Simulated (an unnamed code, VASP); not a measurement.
# VSe2: VASP beside the unnamed code

Aim: how closely do two programs agree when they are given the same cell, functional and k mesh?

Program: the unnamed code. Level of theory: plane waves, with VASP 6.6.1 beside it; zone-centre phonons at PBEsol, DFT+U. Results are calculated unless marked as measured.

The database entry behind the starting cell differs from later determinations by our own check (c about 0.5 % long), so it need not match the best structure at ambient conditions.

## Step 1: Set-up

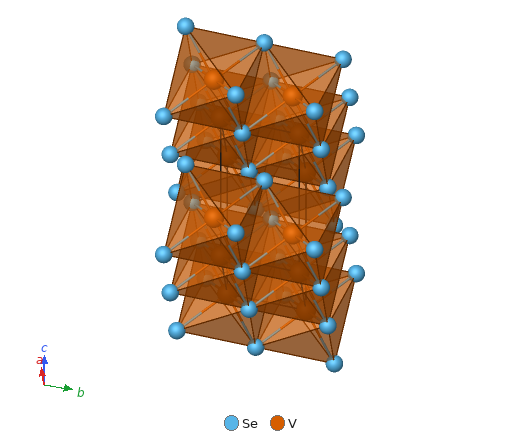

Start, viewed from a free direction; selenium blue, vanadium orange. 2×1×1 cells are drawn. Some periodic images of atoms are drawn too.

As a file:

```cif
data_structure
_symmetry_space_group_name_H-M 'P-3m1'
_symmetry_Int_Tables_number 164
_cell_length_a 3.4288
_cell_length_b 3.4288
_cell_length_c 6.0250
_cell_angle_alpha 90.000
_cell_angle_beta 90.000
_cell_angle_gamma 120.000
_cell_volume 61.34
loop_
_atom_site_label
_atom_site_type_symbol
_atom_site_symmetry_multiplicity
_atom_site_Wyckoff_symbol
_atom_site_fract_x
_atom_site_fract_y
_atom_site_fract_z
_atom_site_occupancy
Se1 Se 2 d 0.66667 0.33333 0.74573 1
V1 V 1 a 0.00000 0.00000 0.00000 1
```

## Step 2: VASP: zone-centre phonons, PBEsol, DFT+U

Second derivatives magnify differences that forces hide, and they need a tight electronic threshold.

Lines of VASP's logs that name or quote its potential files are left out.

The input, INCAR:

```
SYSTEM = VSe2
PREC = Accurate
ENCUT = 450
EDIFF = 1E-08
NELM = 100
ISMEAR = 1
SIGMA = 0.15
LREAL = .FALSE.
ALGO = Normal
GGA = PS
NBANDS = 20
ISPIN = 2
MAGMOM = 0 0 2
LDAU = .TRUE.
LDAUTYPE = 2
LDAUL = -1 2
LDAUU = 0 3.25
LDAUJ = 0 0
LDAUPRINT = 1
LASPH = .TRUE.
LMAXMIX = 4
LORBIT = 11
LWAVE = .FALSE.
LCHARG = .FALSE.
KPAR = 2
IBRION = 6
NFREE = 2
POTIM = 0.015
NSW = 1
ISIF = 2
```

The input, POSCAR:

```
VSe2
1.0
    3.4287987767      0.0000000000      0.0000000000
   -1.7143993884      2.9694268451      0.0000000000
    0.0000000000      0.0000000000      6.0250333708
Se V
2 1
Direct
    0.6666666667      0.3333333333      0.7457343865
    0.3333333333      0.6666666667      0.2542656135
    0.0000000000      0.0000000000      0.0000000000
```

The input, KPOINTS:

```
Automatic mesh
0
Gamma
12 12 6
0 0 0
```

The projector-augmented-wave data sets are Se and V_sv (PBE family, release 64).

Command:

```bash
$ mpirun -np 2 vasp_std
```

Numbers of over 12 decimals in the logs are rounded to 6 here.

Output:

```text
[banner, memory and clock lines left out]
running    2 mpi-ranks, on    1 nodes
 distrk:  each k-point on    1 cores,    2 groups
 distr:  one band on    1 cores,    1 groups

 POSCAR found type information on POSCAR SeV
 POSCAR found :  2 types and       3 ions
|                                                                             |
|               ----> ADVICE to this user running VASP <----                  |
|                                                                             |
|     You enforced a specific xc type in the INCAR file but a different       |
|     [... a line on the potential file left out ...]
|     I HOPE YOU KNOW WHAT YOU ARE DOING!                                     |
|                                                                             |

 LDA part: xc-table for (Slater+PW92), standard interpolation
 POSCAR, INCAR and KPOINTS ok, starting setup
 FFT: planning ... GRIDC
 FFT: planning ... GRID_SOFT
 FFT: planning ... GRID
 WAVECAR not read
 entering main loop
       N       E                     dE             d eps       ncg     rms          rms(c)
DAV:   1     0.182023259373E+03    0.18202E+03   -0.11063E+04  8272   0.105E+03
DAV:   2    -0.929077420046E+01   -0.19131E+03   -0.18559E+03  8712   0.304E+02
DAV:   3    -0.194397487218E+02   -0.10149E+02   -0.10038E+02  9436   0.678E+01
DAV:   4    -0.195622068443E+02   -0.12246E+00   -0.12234E+00  9124   0.783E+00
DAV:   5    -0.195631484113E+02   -0.94157E-03   -0.94147E-03  9536   0.754E-01    0.208E+01
DAV:   6    -0.215690059269E+02   -0.20059E+01   -0.72444E+01  8256   0.519E+01    0.253E+01
DAV:   7    -0.169830653628E+02    0.45859E+01   -0.73831E+01  9212   0.544E+01    0.869E+00
DAV:   8    -0.164132716364E+02    0.56979E+00   -0.30679E+00  8780   0.108E+01    0.369E+00
DAV:   9    -0.163693006532E+02    0.43971E-01   -0.78141E-01  9084   0.487E+00    0.158E+00
DAV:  10    -0.163860042570E+02   -0.16704E-01   -0.88898E-02  8916   0.168E+00    0.951E-01
DAV:  11    -0.163910116929E+02   -0.50074E-02   -0.66071E-02  9020   0.161E+00    0.496E-01
DAV:  12    -0.163961295814E+02   -0.51179E-02   -0.25385E-02  8804   0.706E-01    0.379E-01
DAV:  13    -0.163990329173E+02   -0.29033E-02   -0.16191E-02  9600   0.517E-01    0.247E-01
DAV:  14    -0.164006420099E+02   -0.16091E-02   -0.76474E-03  9144   0.341E-01    0.156E-01
DAV:  15    -0.164012629137E+02   -0.62090E-03   -0.46072E-03  9288   0.263E-01    0.666E-02
DAV:  16    -0.164013806634E+02   -0.11775E-03   -0.11763E-03  9172   0.162E-01    0.379E-02
DAV:  17    -0.164014050194E+02   -0.24356E-04   -0.85290E-05  8568   0.762E-02    0.141E-02
DAV:  18    -0.164014081111E+02   -0.30917E-05   -0.26405E-05  9132   0.188E-02    0.642E-03
DAV:  19    -0.164014084670E+02   -0.35591E-06   -0.57914E-06  9036   0.793E-03    0.309E-03
DAV:  20    -0.164014083034E+02    0.16361E-06   -0.77067E-07  8808   0.387E-03    0.110E-03
DAV:  21    -0.164014081978E+02    0.10557E-06   -0.60404E-08  8652   0.151E-03    0.592E-04
DAV:  22    -0.164014081797E+02    0.18088E-07   -0.55207E-09  5004   0.489E-04    0.284E-04
DAV:  23    -0.164014081654E+02    0.14288E-07   -0.35758E-09  4224   0.308E-04    0.127E-04
DAV:  24    -0.164014081679E+02   -0.24916E-08   -0.71839E-10  4132   0.154E-04
   1 F= -.16401408E+02 E0= -.16402378E+02  d E =0.290932E-02  mag=     1.0775
[...]
4 F= -.16400338E+02 E0= -.16401321E+02  d E =0.295026E-02  mag=     1.0729
[...]
5 F= -.16400345E+02 E0= -.16401299E+02  d E =0.286439E-02  mag=     1.0820
[...]
6 F= -.16400775E+02 E0= -.16401742E+02  d E =0.290173E-02  mag=     1.0775
[...]
7 F= -.16400775E+02 E0= -.16401742E+02  d E =0.290178E-02  mag=     1.0775
[...]
8 F= -.16399732E+02 E0= -.16400699E+02  d E =0.289940E-02  mag=     1.0778
 Finite differences progress:
  Degree of freedom:   4/  4
  Displacement:        1/  2
  Total:               7/  8
 bond charge predicted
       N       E                     dE             d eps       ncg     rms          rms(c)
DAV:   1    -0.163650332278E+02    0.34699E-01   -0.41399E+00 10400   0.421E+01    0.602E-01
DAV:   2    -0.163983814372E+02   -0.33348E-01   -0.36364E-01  8004   0.446E+00    0.314E-01
DAV:   3    -0.164000697491E+02   -0.16883E-02   -0.82364E-03  8952   0.861E-01    0.220E-01
DAV:   4    -0.163997656698E+02    0.30408E-03   -0.29644E-03  8848   0.451E-01    0.118E-01
DAV:   5    -0.163996890963E+02    0.76574E-04   -0.45597E-04  9036   0.264E-01    0.448E-02
DAV:   6    -0.163997296272E+02   -0.40531E-04   -0.53075E-05  8588   0.741E-02    0.223E-02
DAV:   7    -0.163997320200E+02   -0.23929E-05   -0.70901E-06  9196   0.206E-02    0.912E-03
DAV:   8    -0.163997323288E+02   -0.30876E-06   -0.10291E-06  9272   0.106E-02    0.296E-03
DAV:   9    -0.163997323934E+02   -0.64560E-07   -0.15747E-07  9120   0.491E-03    0.901E-04
DAV:  10    -0.163997323981E+02   -0.46884E-08   -0.21921E-08  6780   0.156E-03
   9 F= -.16399732E+02 E0= -.16400699E+02  d E =0.289932E-02  mag=     1.0778
 Finite differences progress:
  Degree of freedom:   4/  4
  Displacement:        2/  2
  Total:               8/  8
```

OUTCAR, selected parts (step 2):

```text
ion  position               nearest neighbor table
   1  0.667  0.333  0.746-   3 2.50   3 2.50   3 2.50
   2  0.333  0.667  0.254-   3 2.50   3 2.50   3 2.50
   3  0.000  0.000  0.000-   1 2.50   2 2.50   1 2.50   2 2.50   1 2.50   2 2.50

  LATTYP: Found a hexagonal cell.
 ALAT       =     3.4287987767
 C/A-ratio  =     1.7571848811

 Subroutine GETGRP returns: Found 12 space group operations
 (whereof 12 operations were pure point group operations)

The static configuration has the point symmetry D_3d.

 Found    100 irreducible k-points:

   k-points           NKPTS =    100   k-points in BZ     NKDIM =    100   number of bands    NBANDS=     20

   dimension x,y,z NGX =    24 NGY =   24 NGZ =   42
   dimension x,y,z NGXF=    48 NGYF=   48 NGZF=   84

   ENCUT  =  450.0 eV  33.07 Ry    5.75 a.u.   5.93  5.93 10.42*2*pi/ulx,y,z

   NELECT =      25.0000    total number of electrons

 k-points in reciprocal lattice and weights: Automatic mesh
   0.00000000  0.00000000  0.00000000       0.001
   0.08333333 -0.00000000  0.00000000       0.007
   0.16666667 -0.00000000  0.00000000       0.007
   0.25000000  0.00000000  0.00000000       0.007
   0.33333333  0.00000000  0.00000000       0.007
   0.41666667  0.00000000  0.00000000       0.007
   0.50000000  0.00000000  0.00000000       0.003
   0.08333333  0.08333333  0.00000000       0.007
   0.16666667  0.08333333  0.00000000       0.014
[...]
18      11.8852      0.00000
    ...

 k-point     5 :       0.3333    0.0000    0.0000
  band No.  band energies     occupation
    ...
      9       1.2240      1.00000
     10       2.5243      1.00000
     11       3.2045      1.00000
     12       3.7396      1.00000
     13       3.7699      1.00000
     14       5.2967      0.02694
     15       5.5781     -0.00068
     16       7.6074     -0.00000
     17       8.0238     -0.00000
     18      11.4629      0.00000
    ...

 k-point     6 :       0.4167    0.0000    0.0000
  band No.  band energies     occupation
    ...
      9       1.2806      1.00000
     10       2.4572      1.00000
     11       2.5610      1.00000
     12       3.6795      1.00000
     13       3.7385      1.00000
     14       5.3075      0.00694
     15       5.4110     -0.02757
     16       7.4684     -0.00000
     17       8.0933     -0.00000
     18      11.2623      0.00000
    ...

 spin component 2
 k-point     1 :       0.0000    0.0000    0.0000
  band No.  band energies     occupation
    ...
      6      -7.8887      1.00000
      7      -0.6524      1.00000
      8       2.9529      1.00000
      9       2.9529      1.00000
     10       5.0434      1.01895
     11       5.6775     -0.00002
     12       5.6775     -0.00002
     13       6.2743     -0.00000
     14       6.2743     -0.00000
     15       6.8810     -0.00000
    ...

 k-point     2 :       0.0833   -0.0000    0.0000
  band No.  band energies     occupation
    ...
      7      -0.5475      1.00000
      8       2.7131      1.00000
      9       2.9646      1.00000
     10       4.8682      1.00538
     11       5.0699      0.98269
     12       5.2875      0.04791
     13       6.4016     -0.00000
     14       6.5897     -0.00000
     15       6.9882     -0.00000
     16       8.1746     -0.00000
    ...

 k-point     3 :       0.1667   -0.0000    0.0000
  band No.  band energies     occupation
    ...
      8       2.1663      1.00000
      9       2.9900      1.00000
     10       3.5114      1.00000
     11       4.7304      1.00008
     12       4.8366      1.00242
     13       6.3056     -0.00000
     14       6.8880     -0.00000
     15       7.2222     -0.00000
     16       8.0101     -0.00000
     17       8.3967      0.00000
    ...

 k-point     4 :       0.2500    0.0000    0.0000
  band No.  band energies     occupation
    ...
      8       1.4867      1.00000
      9       2.1945      1.00000
     10       3.0057      1.00000
     11       4.2315      1.00000
     12       4.2474      1.00000
     13       6.1193     -0.00000
     14       6.9576     -0.00000
     15       7.5122     -0.00000
     16       8.2167      0.00000
     17       8.5416      0.00000
    ...

  Total        0.0304923      0.0304923     -0.0051460     -0.0000000     -0.0000000      0.0000000
  in kB        0.7963909      0.7963909     -0.1344009     -0.0000000     -0.0000000      0.0000000
  external PRESSURE =       0.4861270 kB  Pullay stress =       0.0000000 kB

  energy-cutoff  :      450.00
  volume of cell :       61.34
      direct lattice vectors                 reciprocal lattice vectors
     3.428798777  0.000000000  0.000000000     0.291647328  0.168382663  0.000000000
    -1.714399388  2.969426845  0.000000000     0.000000000  0.336765326  0.000000000
     0.000000000  0.000000000  6.025033371     0.000000000  0.000000000  0.165974184

 POSITION                                       TOTAL-FORCE (eV/Angst)
 -----------------------------------------------------------------------------------
      1.71440      0.98981      4.49307         0.000000     -0.000000     -0.113439
     -0.00000      1.97962      1.53196        -0.000000      0.000000     -0.110255
      0.00000      0.00000     -0.01500         0.000000     -0.000000      0.223695
 -----------------------------------------------------------------------------------
    total drift:                               -0.000000      0.000000     -0.000210

  FREE ENERGIE OF THE ION-ELECTRON SYSTEM (eV)
  ---------------------------------------------------
  free  energy   TOTEN  =       -16.3997323981 eV

  energy  without entropy=      -16.4026317229  energy(sigma->0) =      -16.40069884

 Eigenvectors and eigenvalues of the dynamical matrix
 ----------------------------------------------------

   1 f  =    9.727753 THz    61.121277 2PiTHz  324.482924 cm-1    40.230737 meV
             X         Y         Z           dx          dy          dz
      1.714399  0.989809  4.493075    -0.000000    0.000000   -0.349314
     -0.000000  1.979618  1.531959    -0.000000    0.000000   -0.349314
      0.000000  0.000000  0.000000     0.000000    0.000000    0.869459

   2 f  =    5.967787 THz    37.496710 2PiTHz  199.063939 cm-1    24.680772 meV
             X         Y         Z           dx          dy          dz
      1.714399  0.989809  4.493075    -0.000000    0.000000   -0.707107
     -0.000000  1.979618  1.531959    -0.000000    0.000000    0.707107
      0.000000  0.000000  0.000000     0.000000   -0.000000    0.000000

   3 f  =    5.956444 THz    37.425438 2PiTHz  198.685570 cm-1    24.633860 meV
             X         Y         Z           dx          dy          dz
      1.714399  0.989809  4.493075    -0.213501    0.275006    0.000000
     -0.000000  1.979618  1.531959    -0.213501    0.275006   -0.000000
      0.000000  0.000000  0.000000     0.533757   -0.687519    0.000000

   4 f  =    5.956444 THz    37.425438 2PiTHz  198.685570 cm-1    24.633860 meV
             X         Y         Z           dx          dy          dz
      1.714399  0.989809  4.493075    -0.275006   -0.213501    0.000000
     -0.000000  1.979618  1.531959    -0.275006   -0.213501   -0.000000
      0.000000  0.000000  0.000000     0.687519    0.533757    0.000000

   5 f  =    4.098588 THz    25.752190 2PiTHz  136.714190 cm-1    16.950392 meV
             X         Y         Z           dx          dy          dz
      1.714399  0.989809  4.493075    -0.433623    0.558544    0.000000
     -0.000000  1.979618  1.531959     0.433623   -0.558544   -0.000000
      0.000000  0.000000  0.000000     0.000000   -0.000000    0.000000

   6 f  =    4.098588 THz    25.752190 2PiTHz  136.714190 cm-1    16.950392 meV
             X         Y         Z           dx          dy          dz
      1.714399  0.989809  4.493075     0.558544    0.433623    0.000000
     -0.000000  1.979618  1.531959    -0.558544   -0.433623   -0.000000
      0.000000  0.000000  0.000000     0.000000   -0.000000    0.000000

   7 f/i=    0.001603 THz     0.010073 2PiTHz    0.053475 cm-1     0.006630 meV
             X         Y         Z           dx          dy          dz
      1.714399  0.989809  4.493075     0.000000   -0.000000    0.614801
     -0.000000  1.979618  1.531959     0.000000   -0.000000    0.614801
      0.000000  0.000000  0.000000    -0.000000    0.000000    0.494005

   8 f/i=    0.010256 THz     0.064438 2PiTHz    0.342091 cm-1     0.042414 meV
             X         Y         Z           dx          dy          dz
      1.714399  0.989809  4.493075     0.535059    0.304140    0.000000
     -0.000000  1.979618  1.531959     0.535059    0.304140   -0.000000
      0.000000  0.000000  0.000000     0.428044    0.243310    0.000000

   9 f/i=    0.010256 THz     0.064438 2PiTHz    0.342091 cm-1     0.042414 meV
             X         Y         Z           dx          dy          dz
      1.714399  0.989809  4.493075     0.304140   -0.535059    0.000000
     -0.000000  1.979618  1.531959     0.304140   -0.535059   -0.000000
      0.000000  0.000000  0.000000     0.243310   -0.428044    0.000000

 ELASTIC MODULI CONTR FROM IONIC RELAXATION (kBar)
 Direction    XX          YY          ZZ          XY          YZ          ZX
 --------------------------------------------------------------------------------
 XX        -243.5755   -243.5722   -529.4594      0.0000      0.9538     -0.0000
 YY        -243.5722   -243.5755   -529.4594      0.0000     -0.9538      0.0000
 ZZ        -529.4594   -529.4594  -1150.8924      0.0000     -0.0000     -0.0000
 XY           0.0000      0.0000      0.0000     -0.0017      0.0000      0.9538
 YZ           0.9538     -0.9538     -0.0000      0.0000   -550.8610      0.0000
 ZX          -0.0000      0.0000     -0.0000      0.9538      0.0000   -550.8787
 --------------------------------------------------------------------------------

 total charge
# of ion       s       p       d       tot
------------------------------------------
    1        1.479   2.329   0.043   3.852
    2        1.479   2.329   0.043   3.852
    3        2.250   6.217   2.926  11.393
--------------------------------------------------
tot          5.208  10.876   3.012  19.096

 magnetization (x)
# of ion       s       p       d       tot
------------------------------------------
    1       -0.004  -0.155   0.006  -0.153
    2       -0.004  -0.155   0.006  -0.153
    3        0.019   0.007   1.349   1.375
--------------------------------------------------
tot          0.011  -0.303   1.361   1.069

[... 2 further parts left out ...]
```

CONTCAR:

```
VSe2
   1.00000000000000
     3.4287987766999999    0.0000000000000000    0.0000000000000000
    -1.7143993883999999    2.9694268451000001    0.0000000000000000
     0.0000000000000000    0.0000000000000000    6.0250333708000001
  Se              V
     2     1
Direct
     0.6666666667000030    0.3333333332999970    0.7457343864999970
     0.3333333332999970    0.6666666667000030    0.2542656135000030
     0.0000000000000000    0.0000000000000000   -0.0024896127667436
```

[end of part 1 of 2]

[Lines on the potential files, build, host, timing and source positions are cut from VASP's logs without a mark.]

[Logs are printed without paths, hosts, clocks, repeated set-up lines and the standing remarks that a program may print on its own settings, such as how far it seeks lower states.]

[Hosts, paths, dates, database ids (printed as entryN), source tags and the programs' standing remarks are cut or masked in the printed files.]
